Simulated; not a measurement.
Geometry relaxation of Ti (part 1 of 2)

System: Ti (P6₃/mmc, 4 atoms in the cell).
Method: DFT r2SCAN, scalar-relativistic, plane waves, PAW, no spin polarisation.

The structure was made by swapping elements on the sites of another compound; it need not be a known phase. It belongs to a series of runs on one base structure; here: Si -> Ti on all its sites, cell and atoms relaxed. Figures and captions count atoms from 1; the log counts them from 0 in places.

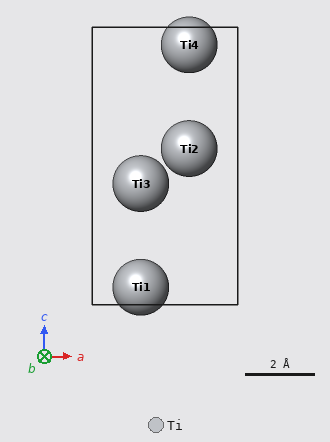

*The input geometry (spheres-only view of the cell of the calculation, along the b axis; atoms are numbered from 1 in the order of the input). An atom can appear more than once, as a periodic image.*

## The input
```yaml
crystal:
  lattice:
    - [4.901413812, 0.0, 0.0]
    - [-2.4507069061, 4.2447488757, 0.0]
    - [0.0, 0.0, 8.1118546608]
  atoms:
    - { symbol: Ti, position: [0.3333333333, 0.6666666667, 0.0630908783] }
    - { symbol: Ti, position: [0.6666666667, 0.3333333333, 0.5630908783] }
    - { symbol: Ti, position: [0.3333333333, 0.6666666667, 0.4369091217] }
    - { symbol: Ti, position: [0.6666666667, 0.3333333333, 0.9369091217] }
basis:
  ecutwfc: 500
kpoints:
  mp_grid: { grid: [12, 12, 6] }
hamiltonian:
  xc: r2scan
scf:
  occupations: { method: gaussian, width: 0.1 }
output:
  forces: true
  stress: true
  eigenvalues: true
relax:
  adjacent_minimum: "off"
  f_tol: 0.01
  max_steps: 60
  cell: { stress_tol: 0.1 }
```

Hardware: 1 thread of AMD EPYC (Zen 5), 32 GiB of memory available, shared host.

Command:
```bash
dft run input.yaml --threads 1 --pin off --max-ram 2560MiB --backend cpu --events-out ev --progress --plain --runs-dir out
```

## Log
```
Engine: dft, x86_64-unknown-linux-gnu
Pseudopotentials: kind: paw
Pseudopotential: Ti, paw, valence charge 12, recommended cutoff 500 eV (meta_gga), Ti.paw
Functional definition: r2SCAN
  parameter k0 = 0.174
  parameter k1 = 0.065
  parameter a1 = 4.9479
  exchange = r2scan_x(k0 = k0, k1 = k1, a1 = a1)
  correlation = r2scan_c
Crystal: 4 atoms, lattice volume = 168.769 Å³
Basis set: ecut = 500 eV, 4271 PW (Γ), exchange–correlation on 144×144×240 points (64 copies of the dense FFT grid, shifted against one another)
Bands: 29, of which v1, the nominal top of the filled ones, is band 24 counted from 1 (23 counted from 0)
Symmetry: 24 space group operations
Space group: P63/mmc (ITA 194), of the structure as read, at distance tolerance 5.5e-5 Å
k-points: 76 of 864
Non-local potential: Ti, projectors of the file, l = 0: 3, l = 1: 2, l = 2: 3, l = 3: 1
PAW form: soft (Blöchl's): semilocal exchange-correlation on the pseudo side does not see the compensation charge
PAW frozen core: Ti, regenerated for the run's functional (the file was generated under x = pbe(κ = 0.804, μ = 0.2195149727645171), c = pbe(β = 0.06672455060314922))
PAW one-centre angular grid: Ti, 590 points (default); XC on 160 Gauss nodes
Initial density: superposition of atomic densities (neutral atoms: chi_scale 0, normalization atom), corrected by the library's trained network
Initial wavefunctions: pseudopotential atomic-orbital guess
Functional: x = r2scan, c = r2scan; τ floored in thin density (d = 2e-4 eV/Å³)
SCF iter   1: F=—  HF=-10004.433166 eV  |F-HF|=—  |Δ(HF+E_count)|=         —  Δρ=1.12e-2  dr2=1.74e-1  dr2_τ=2.59e-2  ethr=1.77e-3  ⟨swp⟩=4.8  Hψ=20396  notcnv=0
automatic band count: the SCF goes on with 34 bands, as 29 were too few: the levels above may hold too much charge
preconditioner: auto → LDOS  [metal: Δε(μ)=0.001 eV  Ē_g=1.498 eV  σ=0.100 eV  W_gap=0.01  n_scr=34 (ndim 8)  ℏωp=11.4 eV  f_vac=0.012  D(μ)=27.29/eV (n_scr^D=450)  β→1.0]
SCF iter   2: F=—  HF=-10004.509229 eV  |F-HF|=—  |Δ(HF+E_count)|=   7.61e-2  Δρ=1.19e-2  dr2=1.83e-1  dr2_τ=1.54e-2  ethr=3.63e-4  ⟨swp⟩=3.0  Hψ=6178  notcnv=0  defer=69
SCF iter   3: F=—  HF=-10004.550601 eV  |F-HF|=—  |Δ(HF+E_count)|=   4.14e-2  Δρ=5.52e-3  dr2=2.73e-2  dr2_τ=1.12e-3  ethr=3.63e-4  ⟨swp⟩=2.2  Hψ=3825  notcnv=0  defer=69
SCF iter   4: F=—  HF=-10004.575923 eV  |F-HF|=—  |Δ(HF+E_count)|=   2.53e-2  Δρ=3.23e-3  dr2=1.48e-2  dr2_τ=4.86e-4  ethr=5.69e-5  ⟨swp⟩=2.5  Hψ=4004  notcnv=0  defer=69
SCF iter   5: F=—  HF=-10004.583057 eV  |F-HF|=—  |Δ(HF+E_count)|=   7.13e-3  Δρ=2.10e-3  dr2=5.38e-3  dr2_τ=2.35e-4  ethr=3.07e-5  ⟨swp⟩=2.1  Hψ=3318  notcnv=0  defer=70
SCF iter   6: F=—  HF=-10004.588120 eV  |F-HF|=—  |Δ(HF+E_count)|=   5.06e-3  Δρ=1.60e-3  dr2=1.74e-3  dr2_τ=1.42e-4  ethr=1.12e-5  ⟨swp⟩=2.0  Hψ=4189  notcnv=0  defer=70
SCF iter   7: F=—  HF=-10004.590959 eV  |F-HF|=—  |Δ(HF+E_count)|=   2.84e-3  Δρ=4.80e-4  dr2=1.16e-4  dr2_τ=1.97e-5  ethr=3.62e-6  ⟨swp⟩=2.0  Hψ=4237  notcnv=0  defer=70
SCF iter   8: F=—  HF=-10004.591338 eV  |F-HF|=—  |Δ(HF+E_count)|=   3.79e-4  Δρ=2.64e-4  dr2=4.00e-5  dr2_τ=2.49e-6  ethr=2.42e-7  ⟨swp⟩=3.0  Hψ=4956  notcnv=0  defer=70
SCF iter   9: F=—  HF=-10004.591477 eV  |F-HF|=—  |Δ(HF+E_count)|=   1.38e-4  Δρ=6.34e-5  dr2=3.06e-6  dr2_τ=3.91e-7  ethr=8.33e-8  ⟨swp⟩=2.2  Hψ=4429  notcnv=0  defer=66
SCF iter  10: F=—  HF=-10004.591481 eV  |F-HF|=—  |Δ(HF+E_count)|=   4.32e-6  Δρ=2.27e-5  dr2=3.70e-7  dr2_τ=1.38e-8  ethr=6.37e-9  ⟨swp⟩=3.0  Hψ=4776  notcnv=0  defer=66
SCF iter  11: F=-10004.591481 eV  HF=-10004.591481 eV  |F-HF|=2.75e-8  |Δ(HF+E_count)|=   5.56e-7  Δρ=4.12e-6  dr2=2.73e-8  dr2_τ=1.18e-9  ethr=2.08e-10  ⟨swp⟩=9.9  Hψ=10304  notcnv=0
SCF 1 converged in 11 iterations: F = -10004.591481 eV  dr2 = 2.73e-8
  greatest PAW one-centre occupation: 1.000 electrons in one spin orbital (limit 2), on the Ti atom at site 3 (counted from 0), in its partial waves of l = 1
relax step   1: F+E_penalty+E_count = -10004.59148150 eV  Δ(F+E_penalty+E_count) = +0.000e0 eV  max|allowed force component| = 9.570e-2 eV/Å  Δτ_max = 0.0000 Å  P = -6.791 GPa  Ω = 168.769 Å³  (11 SCF iters, dr2 threshold 1.00e-7 eV, accepted)
Crystal: 4 atoms, lattice volume = 145.798 Å³
Basis set: ecut = 500 eV, 3731 PW (Γ), exchange–correlation on 144×144×240 points (64 copies of the dense FFT grid, shifted against one another)
Bands: 34, of which v1, the nominal top of the filled ones, is band 24 counted from 1 (23 counted from 0)
Initial density: handed on by an earlier stage of this run
Initial wavefunctions: those handed on with the density
iter 1 solved again at ethr=2.31e-4 eV; its pass at ethr=3.10e-3 eV (dr2=1.11e-1 eV) is discarded
SCF iter   1: F=—  HF=-10004.306492 eV  |F-HF|=—  |Δ(HF+E_count)|=         —  Δρ=1.06e-2  dr2=1.11e-1  dr2_τ=4.87e-1  ethr=2.31e-4  ⟨swp⟩=1.0  Hψ=15448  notcnv=0
preconditioner: auto → Kerker (q_TF=auto, 2.267 Å⁻¹)  [metal: Δε(μ)=0.002 eV  Ē_g=1.701 eV  σ=0.100 eV  W_gap=0.01  n_scr=34 (ndim 8)  ℏωp=12.3 eV  f_vac=0.001  D(μ)=23.18/eV (n_scr^D=372)]
SCF iter   2: F=—  HF=-10005.559131 eV  |F-HF|=—  |Δ(HF+E_count)|=    1.25e0  Δρ=3.20e-3  dr2=1.46e-2  dr2_τ=3.31e-3  ethr=2.31e-4  ⟨swp⟩=2.0  Hψ=5168  notcnv=0
SCF iter   3: F=—  HF=-10005.561518 eV  |F-HF|=—  |Δ(HF+E_count)|=   2.39e-3  Δρ=1.52e-3  dr2=1.54e-3  dr2_τ=3.18e-4  ethr=3.04e-5  ⟨swp⟩=2.0  Hψ=4114  notcnv=0  defer=42
SCF iter   4: F=—  HF=-10005.562953 eV  |F-HF|=—  |Δ(HF+E_count)|=   1.44e-3  Δρ=6.99e-4  dr2=4.38e-4  dr2_τ=1.38e-5  ethr=3.21e-6  ⟨swp⟩=2.1  Hψ=3033  notcnv=0  defer=42
SCF iter   5: F=—  HF=-10005.563429 eV  |F-HF|=—  |Δ(HF+E_count)|=   4.76e-4  Δρ=3.58e-4  dr2=1.66e-4  dr2_τ=5.75e-6  ethr=9.13e-7  ⟨swp⟩=2.0  Hψ=3152  notcnv=0  defer=42
SCF iter   6: F=—  HF=-10005.563629 eV  |F-HF|=—  |Δ(HF+E_count)|=   2.00e-4  Δρ=8.61e-5  dr2=1.33e-5  dr2_τ=8.94e-7  ethr=3.46e-7  ⟨swp⟩=3.0  Hψ=5032  notcnv=0  defer=42
SCF iter   7: F=—  HF=-10005.563631 eV  |F-HF|=—  |Δ(HF+E_count)|=   2.47e-6  Δρ=4.82e-5  dr2=4.57e-6  dr2_τ=9.99e-8  ethr=2.77e-8  ⟨swp⟩=2.6  Hψ=3246  notcnv=0  defer=42
SCF iter   8: F=—  HF=-10005.563633 eV  |F-HF|=—  |Δ(HF+E_count)|=   1.94e-6  Δρ=2.31e-5  dr2=9.66e-7  dr2_τ=3.57e-8  ethr=9.52e-9  ⟨swp⟩=2.3  Hψ=3745  notcnv=0  defer=42
SCF iter   9: F=-10005.563634 eV  HF=-10005.563634 eV  |F-HF|=6.77e-8  |Δ(HF+E_count)|=   7.87e-7  Δρ=9.56e-6  dr2=1.81e-7  dr2_τ=5.00e-9  ethr=8.33e-10  ⟨swp⟩=7.3  Hψ=10027  notcnv=0
SCF 2 converged in 9 iterations: F = -10005.563634 eV  dr2 = 1.81e-7
[... from here on the iterations of each SCF are left out, up to the last one ...]
relax step   2: F+E_penalty+E_count = -10005.56363416 eV  Δ(F+E_penalty+E_count) = -9.722e-1 eV  max|allowed force component| = 1.127e-1 eV/Å  Δτ_max = 0.0074 Å  P = -6.517 GPa  Ω = 145.798 Å³  energy of the carried Pulay correction = +6.534e-3 eV  (9 SCF iters, dr2 threshold 4.00e-7 eV, accepted)
Crystal: 4 atoms, lattice volume = 125.372 Å³
Basis set: ecut = 500 eV, 3159 PW (Γ), exchange–correlation on 144×144×240 points (64 copies of the dense FFT grid, shifted against one another)
preconditioner: auto → Kerker (q_TF=auto, 2.325 Å⁻¹)  [metal: Δε(μ)=0.001 eV  Ē_g=1.881 eV  σ=0.100 eV  W_gap=0.01  n_scr=22 (ndim 8)  ℏωp=13.3 eV  f_vac=0.000  D(μ)=20.38/eV (n_scr^D=336)]
SCF 3 converged in 10 iterations: F = -10006.382673 eV  dr2 = 4.11e-8
relax step   3: F+E_penalty+E_count = -10006.38267336 eV  Δ(F+E_penalty+E_count) = -8.190e-1 eV  max|allowed force component| = 3.670e-1 eV/Å  Δτ_max = 0.0252 Å  P = -5.874 GPa  Ω = 125.372 Å³  energy of the carried Pulay correction = +1.320e-2 eV  (10 SCF iters, dr2 threshold 4.00e-7 eV, accepted)
Crystal: 4 atoms, lattice volume = 109.986 Å³
Basis set: ecut = 500 eV, 2779 PW (Γ), exchange–correlation on 144×144×240 points (64 copies of the dense FFT grid, shifted against one another)
preconditioner: auto → Kerker (q_TF=auto, 2.376 Å⁻¹)  [metal: Δε(μ)=0.002 eV  Ē_g=2.136 eV  σ=0.100 eV  W_gap=0.01  n_scr=22 (ndim 8)  ℏωp=14.2 eV  f_vac=0.000  D(μ)=12.36/eV (n_scr^D=160)]
SCF 4 converged in 9 iterations: F = -10007.346191 eV  dr2 = 4.63e-8
relax step   4: F+E_penalty+E_count = -10007.34619107 eV  Δ(F+E_penalty+E_count) = -9.635e-1 eV  max|allowed force component| = 1.257e0 eV/Å  Δτ_max = 0.1058 Å  P = -5.710 GPa  Ω = 109.986 Å³  energy of the carried Pulay correction = +1.888e-2 eV  (9 SCF iters, dr2 threshold 4.00e-7 eV, accepted)
Crystal: 4 atoms, lattice volume = 99.068 Å³
Basis set: ecut = 500 eV, 2539 PW (Γ), exchange–correlation on 144×144×240 points (64 copies of the dense FFT grid, shifted against one another)
preconditioner: auto → Kerker (q_TF=auto, 2.418 Å⁻¹)  [metal: Δε(μ)=0.010 eV  Ē_g=2.459 eV  σ=0.100 eV  W_gap=0.05  n_scr=22 (ndim 8)  ℏωp=14.9 eV  f_vac=0.000  D(μ)=10.35/eV (n_scr^D=134)]
SCF 5 converged in 9 iterations: F = -10008.254460 eV  dr2 = 1.55e-7
relax step   5: F+E_penalty+E_count = -10008.25445995 eV  Δ(F+E_penalty+E_count) = -9.083e-1 eV  max|allowed force component| = 1.388e-1 eV/Å  Δτ_max = 0.1723 Å  P = -4.468 GPa  Ω = 99.068 Å³  energy of the carried Pulay correction = +2.329e-2 eV  (9 SCF iters, dr2 threshold 4.00e-7 eV, accepted)
Crystal: 4 atoms, lattice volume = 93.319 Å³
Basis set: ecut = 500 eV, 2381 PW (Γ), exchange–correlation on 144×144×240 points (64 copies of the dense FFT grid, shifted against one another)
preconditioner: auto → Kerker (q_TF=auto, 2.442 Å⁻¹)  [metal: Δε(μ)=0.013 eV  Ē_g=2.586 eV  σ=0.100 eV  W_gap=0.07  n_scr=22 (ndim 8)  ℏωp=15.4 eV  f_vac=0.000  D(μ)=9.64/eV (n_scr^D=122)]
the search or the solves at the SCF's close seem to have found levels that the self-consistency loop had missed (the run counts 1). By its estimate they hold under 1e-12 electrons; where the run keeps them, the occupations were computed again with them
SCF 6 converged in 8 iterations: F = -10008.841033 eV  dr2 = 2.73e-8
relax step   6: F+E_penalty+E_count = -10008.84103314 eV  Δ(F+E_penalty+E_count) = -5.866e-1 eV  max|allowed force component| = 3.225e-1 eV/Å  Δτ_max = 0.0154 Å  P = -3.271 GPa  Ω = 93.319 Å³  energy of the carried Pulay correction = +2.576e-2 eV  (8 SCF iters, dr2 threshold 4.00e-7 eV, accepted)
Crystal: 4 atoms, lattice volume = 88.587 Å³
Basis set: ecut = 500 eV, 2247 PW (Γ), exchange–correlation on 144×144×240 points (64 copies of the dense FFT grid, shifted against one another)
preconditioner: auto → Kerker (q_TF=auto, 2.463 Å⁻¹)  [metal: Δε(μ)=0.004 eV  Ē_g=2.716 eV  σ=0.100 eV  W_gap=0.02  n_scr=22 (ndim 8)  ℏωp=15.8 eV  f_vac=0.000  D(μ)=8.57/eV (n_scr^D=108)]
SCF 7 converged in 8 iterations: F = -10009.508381 eV  dr2 = 6.18e-8
relax step   7: F+E_penalty+E_count = -10009.50838109 eV  Δ(F+E_penalty+E_count) = -6.673e-1 eV  max|allowed force component| = 6.388e-1 eV/Å  Δτ_max = 0.0383 Å  P = -1.096 GPa  Ω = 88.587 Å³  energy of the carried Pulay correction = +2.787e-2 eV  (8 SCF iters, dr2 threshold 4.00e-7 eV, accepted)
Crystal: 4 atoms, lattice volume = 84.662 Å³
Basis set: ecut = 500 eV, 2197 PW (Γ), exchange–correlation on 144×144×240 points (64 copies of the dense FFT grid, shifted against one another)
preconditioner: auto → Kerker (q_TF=auto, 2.482 Å⁻¹)  [metal: Δε(μ)=0.017 eV  Ē_g=2.866 eV  σ=0.100 eV  W_gap=0.10  n_scr=22 (ndim 8)  ℏωp=16.1 eV  f_vac=0.000  D(μ)=7.90/eV (n_scr^D=96)]
the search or the solves at the SCF's close seem to have found levels that the self-consistency loop had missed (the run counts 1). By its estimate they hold under 1e-12 electrons; where the run keeps them, the occupations were computed again with them
SCF 8 converged in 8 iterations: F = -10010.220426 eV  dr2 = 1.45e-7
relax step   8: F+E_penalty+E_count = -10010.22042560 eV  Δ(F+E_penalty+E_count) = -7.120e-1 eV  max|allowed force component| = 6.803e-1 eV/Å  Δτ_max = 0.0562 Å  P = +2.090 GPa  Ω = 84.662 Å³  energy of the carried Pulay correction = +2.968e-2 eV  (8 SCF iters, dr2 threshold 4.00e-7 eV, accepted)
Crystal: 4 atoms, lattice volume = 84.805 Å³
Basis set: ecut = 500 eV, 2119 PW (Γ), exchange–correlation on 144×144×240 points (64 copies of the dense FFT grid, shifted against one another)
preconditioner: auto → Kerker (q_TF=auto, 2.481 Å⁻¹)  [metal: Δε(μ)=0.007 eV  Ē_g=2.974 eV  σ=0.100 eV  W_gap=0.04  n_scr=20 (ndim 8)  ℏωp=16.1 eV  f_vac=0.000  D(μ)=7.74/eV (n_scr^D=84)]
SCF 9 converged in 8 iterations: F = -10010.918709 eV  dr2 = 1.42e-7
relax step   9: F+E_penalty+E_count = -10010.91870873 eV  Δ(F+E_penalty+E_count) = -6.983e-1 eV  max|allowed force component| = 6.182e-2 eV/Å  Δτ_max = 0.0847 Å  P = +3.733 GPa  Ω = 84.805 Å³  energy of the carried Pulay correction = +2.961e-2 eV  (8 SCF iters, dr2 threshold 4.00e-7 eV, accepted)
Crystal: 4 atoms, lattice volume = 89.856 Å³
Basis set: ecut = 500 eV, 2279 PW (Γ), exchange–correlation on 144×144×240 points (64 copies of the dense FFT grid, shifted against one another)
preconditioner: auto → LDOS  [metal: Δε(μ)=0.003 eV  Ē_g=2.979 eV  σ=0.100 eV  W_gap=0.02  n_scr=20 (ndim 8)  ℏωp=15.7 eV  f_vac=0.018  D(μ)=5.26/eV (n_scr^D=58)  β→1.0]
preconditioner: auto → Kerker (q_TF=auto, 2.458 Å⁻¹)  [metal: Δε(μ)=0.007 eV  Ē_g=2.973 eV  σ=0.100 eV  W_gap=0.04  n_scr=20 (ndim 8)  ℏωp=15.7 eV  f_vac=0.001  D(μ)=5.87/eV (n_scr^D=70)  β→0.5]
the search or the solves at the SCF's close seem to have found levels that the self-consistency loop had missed (the run counts 2). By its estimate they hold under 1e-12 electrons; where the run keeps them, the occupations were computed again with them
SCF 10 converged in 9 iterations: F = -10011.334308 eV  dr2 = 5.21e-8
relax step  10: F+E_penalty+E_count = -10011.33430785 eV  Δ(F+E_penalty+E_count) = -4.156e-1 eV  max|allowed force component| = 4.551e-1 eV/Å  Δτ_max = 0.0464 Å  P = +2.245 GPa  Ω = 89.856 Å³  energy of the carried Pulay correction = +2.730e-2 eV  (9 SCF iters, dr2 threshold 4.00e-7 eV, accepted)
Crystal: 4 atoms, lattice volume = 95.925 Å³
Basis set: ecut = 500 eV, 2411 PW (Γ), exchange–correlation on 144×144×240 points (64 copies of the dense FFT grid, shifted against one another)
preconditioner: auto → LDOS  [metal: Δε(μ)=0.007 eV  Ē_g=2.961 eV  σ=0.100 eV  W_gap=0.04  n_scr=20 (ndim 8)  ℏωp=15.2 eV  f_vac=0.044  D(μ)=6.08/eV (n_scr^D=70)  β→1.0]
the search or the solves at the SCF's close seem to have found levels that the self-consistency loop had missed (the run counts 1). By its estimate they hold under 1e-12 electrons; where the run keeps them, the occupations were computed again with them
SCF 11 converged in 8 iterations: F = -10011.363437 eV  dr2 = 1.41e-7
relax step  11: F+E_penalty+E_count = -10011.36343727 eV  Δ(F+E_penalty+E_count) = -2.913e-2 eV  max|allowed force component| = 3.838e-2 eV/Å  Δτ_max = 0.0364 Å  P = +0.393 GPa  Ω = 95.925 Å³  energy of the carried Pulay correction = +2.463e-2 eV  (8 SCF iters, dr2 threshold 4.00e-7 eV, accepted)
Crystal: 4 atoms, lattice volume = 94.451 Å³
preconditioner: auto → Kerker (q_TF=auto, 2.437 Å⁻¹)  [metal: Δε(μ)=0.021 eV  Ē_g=2.923 eV  σ=0.100 eV  W_gap=0.12  n_scr=20 (ndim 8)  ℏωp=15.3 eV  f_vac=0.009  D(μ)=4.54/eV (n_scr^D=40)]
the search or the solves at the SCF's close seem to have found levels that the self-consistency loop had missed (the run counts 4). By its estimate they hold under 1e-12 electrons; where the run keeps them, the occupations were computed again with them
SCF 12 converged in 7 iterations: F = -10011.433001 eV  dr2 = 1.53e-7
relax step  12: F+E_penalty+E_count = -10011.43300120 eV  Δ(F+E_penalty+E_count) = -6.956e-2 eV  max|allowed force component| = 1.462e-3 eV/Å  Δτ_max = 0.0036 Å  P = +0.335 GPa  Ω = 94.451 Å³  energy of the carried Pulay correction = +2.526e-2 eV  (7 SCF iters, dr2 threshold 4.00e-7 eV, accepted)
Crystal: 4 atoms, lattice volume = 94.613 Å³
preconditioner: auto → LDOS  [metal: Δε(μ)=0.014 eV  Ē_g=2.905 eV  σ=0.100 eV  W_gap=0.08  n_scr=20 (ndim 8)  ℏωp=15.3 eV  f_vac=0.010  D(μ)=5.08/eV (n_scr^D=58)  β→1.0]
the search or the solves at the SCF's close seem to have found levels that the self-consistency loop had missed (the run counts 1). By its estimate they hold under 1e-12 electrons; where the run keeps them, the occupations were computed again with them
SCF 13 converged in 6 iterations: F = -10011.434793 eV  dr2 = 1.01e-7
relax step  13: F+E_penalty+E_count = -10011.43479290 eV  Δ(F+E_penalty+E_count) = -1.792e-3 eV  max|allowed force component| = 2.385e-4 eV/Å  Δτ_max = 0.0001 Å  P = +0.071 GPa  Ω = 94.613 Å³  energy of the carried Pulay correction = +2.519e-2 eV  (6 SCF iters, dr2 threshold 4.00e-7 eV, accepted)
Crystal: 4 atoms, lattice volume = 94.976 Å³
preconditioner: auto → LDOS  [metal: Δε(μ)=0.029 eV  Ē_g=2.902 eV  σ=0.100 eV  W_gap=0.16  n_scr=20 (ndim 8)  ℏωp=15.2 eV  f_vac=0.012  D(μ)=5.25/eV (n_scr^D=58)  β→1.0]
the search or the solves at the SCF's close seem to have found levels that the self-consistency loop had missed (the run counts 1). By its estimate they hold under 1e-12 electrons; where the run keeps them, the occupations were computed again with them
SCF 14 converged in 6 iterations: F = -10011.434659 eV  dr2 = 3.50e-8
relax step  14: F+E_penalty+E_count = -10011.43465907 eV  Δ(F+E_penalty+E_count) = +1.338e-4 eV  max|allowed force component| = 8.328e-3 eV/Å  Δτ_max = 0.0007 Å  P = -0.105 GPa  Ω = 94.976 Å³  energy of the carried Pulay correction = +2.504e-2 eV  (6 SCF iters, dr2 threshold 4.92e-8 eV, accepted)
Crystal: 4 atoms, lattice volume = 94.784 Å³
preconditioner: auto → LDOS  [metal: Δε(μ)=0.025 eV  Ē_g=2.907 eV  σ=0.100 eV  W_gap=0.14  n_scr=20 (ndim 8)  ℏωp=15.3 eV  f_vac=0.011  D(μ)=5.22/eV (n_scr^D=58)  β→1.0]
SCF 15 converged in 5 iterations: F = -10011.434817 eV  dr2 = 3.03e-8
relax step  15: F+E_penalty+E_count = -10011.43481679 eV  Δ(F+E_penalty+E_count) = -1.577e-4 eV  max|allowed force component| = 2.777e-4 eV/Å  Δτ_max = 0.0007 Å  P = -0.001 GPa  Ω = 94.784 Å³  energy of the carried Pulay correction = +2.512e-2 eV  (5 SCF iters, dr2 threshold 3.32e-8 eV, accepted)
Basis set: ecut = 500 eV, 2411 PW (Γ), exchange–correlation on 144×144×144 points (64 copies of the dense FFT grid, shifted against one another)
Initial wavefunctions: pseudopotential atomic-orbital guess (no wavefunctions were taken with the density)
iter 1 solved again at ethr=6.21e-8 eV; its pass at ethr=3.10e-3 eV (dr2=2.98e-5 eV) is discarded
SCF iter   1: F=—  HF=-10011.426438 eV  |F-HF|=—  |Δ(HF+E_count)|=         —  Δρ=5.48e-4  dr2=2.36e-5  dr2_τ=4.39e-4  ethr=6.21e-8  ⟨swp⟩=3.2  Hψ=16321  notcnv=0
SCF iter   2: F=—  HF=-10011.426569 eV  |F-HF|=—  |Δ(HF+E_count)|=   1.30e-4  Δρ=4.83e-5  dr2=1.25e-6  dr2_τ=1.94e-7  ethr=4.92e-8  ⟨swp⟩=2.1  Hψ=4086  notcnv=0
SCF iter   3: F=—  HF=-10011.426559 eV  |F-HF|=—  |Δ(HF+E_count)|=   9.94e-6  Δρ=2.78e-5  dr2=5.60e-7  dr2_τ=5.76e-8  ethr=2.60e-9  ⟨swp⟩=2.0  Hψ=4440  notcnv=0
SCF iter   4: F=—  HF=-10011.426559 eV  |F-HF|=—  |Δ(HF+E_count)|=   9.76e-8  Δρ=7.77e-6  dr2=4.02e-8  dr2_τ=1.26e-9  ethr=1.17e-9  ⟨swp⟩=3.0  Hψ=4466  notcnv=0
SCF iter   5: F=—  HF=-10011.426559 eV  |F-HF|=—  |Δ(HF+E_count)|=   2.26e-9  Δρ=2.20e-6  dr2=2.94e-9  dr2_τ=1.96e-10  ethr=8.38e-11  ⟨swp⟩=3.0  Hψ=4557  notcnv=0
SCF iter   6: F=-10011.426559 eV  HF=-10011.426559 eV  |F-HF|=1.96e-10  |Δ(HF+E_count)|=   3.35e-9  Δρ=4.29e-7  dr2=1.34e-10  dr2_τ=6.10e-12  ethr=1.00e-12  ⟨swp⟩=3.0  Hψ=9907  notcnv=0
SCF 16 converged in 6 iterations: F = -10011.426559 eV  dr2 = 1.34e-10
relax step  16: F+E_penalty+E_count = -10011.42655887 eV  Δ(F+E_penalty+E_count) = +8.258e-3 eV  max|allowed force component| = 2.912e-4 eV/Å  Δτ_max = 0.0000 Å  P = -0.046 GPa  Ω = 94.784 Å³  stress off target by 6.79e-2 GPa  SCF on the basis re-selected at this cell (its energy is not comparable with the rows above)  (6 SCF iters)
```

Timing: the r2SCAN cell relaxation behind this (4 atoms in its input) needed 4.5 min on one thread of AMD EPYC 9R45 (Zen 5). The machine was shared, so the time is rough. The program was a development build.
